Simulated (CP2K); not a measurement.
# r2SCAN/TZV2P-MOLOPT-SCAN-GTH (core potential) run of SiHCl3 (trichlorosilane)

What is the energy change on altering one bond length of SiHCl3 (trichlorosilane) at r2SCAN/TZV2P-MOLOPT-SCAN-GTH (core potential)? 

The calculation is run with CP2K 2026.2.

**Measured values to compare with.**

NIST CCCBDB quotes, for the gas: dipole moment 0.86 D.

The runs below are set against these values where they give the same quantity.

## Step 1: The molecule

SiHCl3: 5 atoms, total charge 0, spin state singlet. SMILES: `Cl[SiH](Cl)Cl`. Geometry: relaxed at PBE0-D4/def2-TZVP.

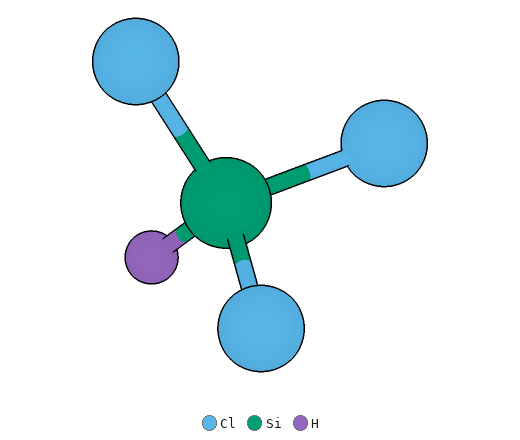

Viewed from a chosen angle; chlorine blue, silicon teal, hydrogen purple.

## Step 2: A single-point energy at r2SCAN/TZV2P-MOLOPT-SCAN-GTH (core potential)

File molecule.xyz:

```xyz
5

Cl     1.690930    -0.571430     0.891880
Si    -0.081300    -0.012690     0.075440
Cl     0.017700     1.933700    -0.491290
Cl    -0.476020    -1.170520    -1.544190
H     -1.151310    -0.179060     1.068150
```

File molecule.inp:

```
&GLOBAL
  PROJECT molecule
  RUN_TYPE ENERGY
  PRINT_LEVEL MEDIUM
&END GLOBAL

&FORCE_EVAL
  METHOD QS
  &DFT
    BASIS_SET_FILE_NAME BASIS_MOLOPT_UZH
    POTENTIAL_FILE_NAME POTENTIAL_UZH
    &QS
      METHOD GPW
      EPS_DEFAULT 1.0E-10
    &END QS
    &MGRID
      CUTOFF 550
      REL_CUTOFF 50
      NGRIDS 4
    &END MGRID
    &POISSON
      PERIODIC NONE
      POISSON_SOLVER MULTIPOLE
    &END POISSON
    &SCF
      SCF_GUESS ATOMIC
      EPS_SCF 1.0E-06
      MAX_SCF 150
      ADDED_MOS 5
      &DIAGONALIZATION
        ALGORITHM STANDARD
      &END DIAGONALIZATION
      &MIXING
        METHOD BROYDEN_MIXING
        ALPHA 0.3
        NBUFFER 8
      &END MIXING
    &END SCF
    &XC
      &XC_FUNCTIONAL
        &MGGA_X_R2SCAN
        &END MGGA_X_R2SCAN
        &MGGA_C_R2SCAN
        &END MGGA_C_R2SCAN
      &END XC_FUNCTIONAL
    &END XC
    &PRINT
      &MOMENTS
        PERIODIC F
        REFERENCE COM
        MAX_MOMENT 1
      &END MOMENTS
      &MO ON
        ENERGIES T
        OCCUPATION_NUMBERS T
        NDIGITS 6
        &EACH
          QS_SCF 0
        &END EACH
        ADD_LAST NUMERIC
      &END MO
      &HIRSHFELD OFF
      &END HIRSHFELD
    &END PRINT
  &END DFT
  &SUBSYS
    &CELL
      ABC 9.8 10.1 9.6
      PERIODIC NONE
    &END CELL
    &TOPOLOGY
      COORD_FILE_NAME molecule.xyz
      COORD_FILE_FORMAT XYZ
      &CENTER_COORDINATES
      &END CENTER_COORDINATES
    &END TOPOLOGY
    &KIND Cl
      BASIS_SET TZV2P-MOLOPT-SCAN-GTH-q7
      POTENTIAL GTH-SCAN-q7
    &END KIND
    &KIND Si
      BASIS_SET TZV2P-MOLOPT-SCAN-GTH-q4
      POTENTIAL GTH-SCAN-q4
    &END KIND
    &KIND H
      BASIS_SET TZV2P-MOLOPT-SCAN-GTH-q1
      POTENTIAL GTH-SCAN-q1
    &END KIND
  &END SUBSYS
&END FORCE_EVAL
```

The run is started by

```
$ OMP_NUM_THREADS=1 cp2k.psmp -i molecule.inp -o molecule.out
```

Log:

```text
CP2K| version string:                                       CP2K version 2026.2
[...]
 GLOBAL| Method name                                                        CP2K
[...]
 GLOBAL| Run type                                                         ENERGY
[...]
 DFT| Spin restricted Kohn-Sham (RKS) calculation                            RKS
 DFT| Multiplicity                                                             1
[...]
 DFT| Charge                                                                   0
[...]
 FUNCTIONAL| MGGA_X_R2SCAN:
[...]
 FUNCTIONAL| MGGA_C_R2SCAN:
[...]
 QS| Method:                                                                 GPW
[...]
 QS| Density cutoff [a.u.]:                                                275.0
[...]
 QS| Relative density cutoff [a.u.]:                                        25.0
[...]
                             - Atoms:                                          5
[...]
                             - Spherical basis functions:                    130
[...]
 Number of electrons:                                                         26
[...]
     1 NoMix/Diag. 0.30E+00    3.1     1.25063378       -49.6086307122 -4.96E+01
[...]
    22 Broy./Diag. 0.30E+00    4.0     0.00000091       -49.6695399868 -1.61E-06
  *** SCF run converged in    22 steps ***
[...]
  Overlap energy of the core charge distribution:               0.00000001813402
  Self energy of the core charge distribution:               -114.17124941170017
  Core Hamiltonian energy:                                     26.10422496521245
  Hartree energy:                                              48.80339933526474
  Exchange-correlation energy:                                -10.40591489373535
  Total energy:                                               -49.66953998682432
[...]
                     Mulliken Population Analysis
 #  Atom  Element  Kind  Atomic population                           Net charge
       1     Cl       1          7.252134                             -0.252134
       2     Si       2          3.194609                              0.805391
       3     Cl       1          7.251014                             -0.251014
       4     Cl       1          7.252475                             -0.252475
       5     H        3          1.049768                             -0.049768
 # Total charge                             26.000000                 -0.000000
[...]
  Dipole moment [Debye]
    X= -0.5985526E+00 Y= -0.7927060E-01 Z=  0.5596862E+00  Total=      0.8232847
 ENERGY| Total FORCE_EVAL ( QS ) energy [hartree]            -49.669539986824319
[...]
```

Run time: 88 s. Hardware: 1 thread of Arm Neoverse V1, shared host; peak memory 2.1 GiB.

## Step 3: The distorted shape, same level

File job.inp:

```
&GLOBAL
  PROJECT job
  RUN_TYPE ENERGY
  PRINT_LEVEL MEDIUM
&END GLOBAL

&FORCE_EVAL
  METHOD QS
  &DFT
    BASIS_SET_FILE_NAME BASIS_MOLOPT_UZH
    POTENTIAL_FILE_NAME POTENTIAL_UZH
    &QS
      METHOD GPW
      EPS_DEFAULT 1.0E-10
    &END QS
    &MGRID
      CUTOFF 550
      REL_CUTOFF 50
      NGRIDS 4
    &END MGRID
    &POISSON
      PERIODIC NONE
      POISSON_SOLVER MULTIPOLE
    &END POISSON
    &SCF
      SCF_GUESS ATOMIC
      EPS_SCF 1.0E-06
      MAX_SCF 150
      ADDED_MOS 10
      &DIAGONALIZATION
        ALGORITHM STANDARD
      &END DIAGONALIZATION
      &MIXING
        METHOD BROYDEN_MIXING
        ALPHA 0.3
        NBUFFER 8
      &END MIXING
    &END SCF
    &XC
      &XC_FUNCTIONAL
        &MGGA_X_R2SCAN
        &END MGGA_X_R2SCAN
        &MGGA_C_R2SCAN
        &END MGGA_C_R2SCAN
      &END XC_FUNCTIONAL
    &END XC
    &PRINT
      &MOMENTS
        PERIODIC F
        REFERENCE COM
        MAX_MOMENT 1
      &END MOMENTS
      &MO ON
        ENERGIES T
        OCCUPATION_NUMBERS T
        NDIGITS 6
        &EACH
          QS_SCF 0
        &END EACH
        ADD_LAST NUMERIC
      &END MO
      &HIRSHFELD OFF
      &END HIRSHFELD
    &END PRINT
  &END DFT
  &SUBSYS
    &CELL
      ABC 9.8 11.7 9.6
      PERIODIC NONE
    &END CELL
    &COORD
      Cl     1.611732    -2.128501     1.345252
      Si    -0.160498    -1.569761     0.528812
      Cl     0.017700     1.933700    -0.491290
      Cl    -0.555218    -2.727591    -1.090818
      H     -1.230508    -1.736131     1.521522
    &END COORD
    &TOPOLOGY
      &CENTER_COORDINATES
      &END CENTER_COORDINATES
    &END TOPOLOGY
    &KIND Cl
      BASIS_SET TZV2P-MOLOPT-SCAN-GTH-q7
      POTENTIAL GTH-SCAN-q7
    &END KIND
    &KIND Si
      BASIS_SET TZV2P-MOLOPT-SCAN-GTH-q4
      POTENTIAL GTH-SCAN-q4
    &END KIND
    &KIND H
      BASIS_SET TZV2P-MOLOPT-SCAN-GTH-q1
      POTENTIAL GTH-SCAN-q1
    &END KIND
  &END SUBSYS
&END FORCE_EVAL
```

The run is started by

```
$ OMP_NUM_THREADS=1 cp2k.psmp -i job.inp -o job.out
```

Log:

```text
CP2K| version string:                                       CP2K version 2026.2
[...]
 GLOBAL| Method name                                                        CP2K
[...]
 GLOBAL| Run type                                                         ENERGY
[...]
 DFT| Spin restricted Kohn-Sham (RKS) calculation                            RKS
 DFT| Multiplicity                                                             1
[...]
 DFT| Charge                                                                   0
[...]
 FUNCTIONAL| MGGA_X_R2SCAN:
[...]
 FUNCTIONAL| MGGA_C_R2SCAN:
[...]
 QS| Method:                                                                 GPW
[...]
 QS| Density cutoff [a.u.]:                                                275.0
[...]
 QS| Relative density cutoff [a.u.]:                                        25.0
[...]
                             - Atoms:                                          5
[...]
                             - Spherical basis functions:                    130
[...]
 Number of electrons:                                                         26
[...]
     1 NoMix/Diag. 0.30E+00    3.8     1.20228198       -49.4068272816 -4.94E+01
[...]
    27 Broy./Diag. 0.30E+00    4.9     0.00000041       -49.5191802001  3.63E-07
  *** SCF run converged in    27 steps ***
[...]
  Overlap energy of the core charge distribution:               0.00000001704692
  Self energy of the core charge distribution:               -114.17124941170017
  Core Hamiltonian energy:                                     25.79500208770424
  Hartree energy:                                              49.08199169526758
  Exchange-correlation energy:                                -10.22492458844068
  Total energy:                                               -49.51918020012211
[...]
                     Mulliken Population Analysis
 #  Atom  Element  Kind  Atomic population                           Net charge
       1     Cl       1          7.156983                             -0.156983
       2     Si       2          3.259883                              0.740117
       3     Cl       1          7.413959                             -0.413959
       4     Cl       1          7.156583                             -0.156583
       5     H        3          1.012592                             -0.012592
 # Total charge                             26.000000                 -0.000000
[...]
  Dipole moment [Debye]
    X= -0.6035345E+00 Y= -0.6320380E+01 Z=  0.2110174E+01  Total=      6.6906119
 ENERGY| Total FORCE_EVAL ( QS ) energy [hartree]            -49.519180200122108
[...]
```

It took 2.1 min on 1 thread of Arm Neoverse V1, shared host; peak memory 2.5 GiB.

## Step 4: Summary of results

At r2SCAN/TZV2P-MOLOPT-SCAN-GTH (core potential):

```
                                                           quantity         value
                                          first shape: total energy  -49.66954 Eh
                                         first shape: dipole moment        0.82 D
                                           first shape: HOMO energy      -8.31 eV
                                           first shape: LUMO energy      -0.80 eV
                                         first shape: HOMO–LUMO gap       7.51 eV
                                      distorted shape: total energy  -49.51918 Eh
                                     distorted shape: dipole moment        6.69 D
                                       distorted shape: HOMO energy      -6.31 eV
                                       distorted shape: LUMO energy      -5.76 eV
                                     distorted shape: HOMO–LUMO gap       0.55 eV
energy change with the Si2–Cl3 bond stretched from 2.030 to 3.653 Å      4.091 eV
```

**Reading.** One bond (distorted shape) is far stretched, which a spin-restricted single reference describes badly; a broken-symmetry solution may lie lower. With the Si2–Cl3 bond stretched from 2.030 to 3.653 Å the energy rises by 4.09 eV (94 kcal/mol). The first shape isn't relaxed at this level, so the change isn't measured from a minimum. A restricted reference can't describe the breaking bond well at this length. Experiment gives 0.86 D for the dipole moment (NIST CCCBDB), so the computed value is 0.04 D (4 %) too low.
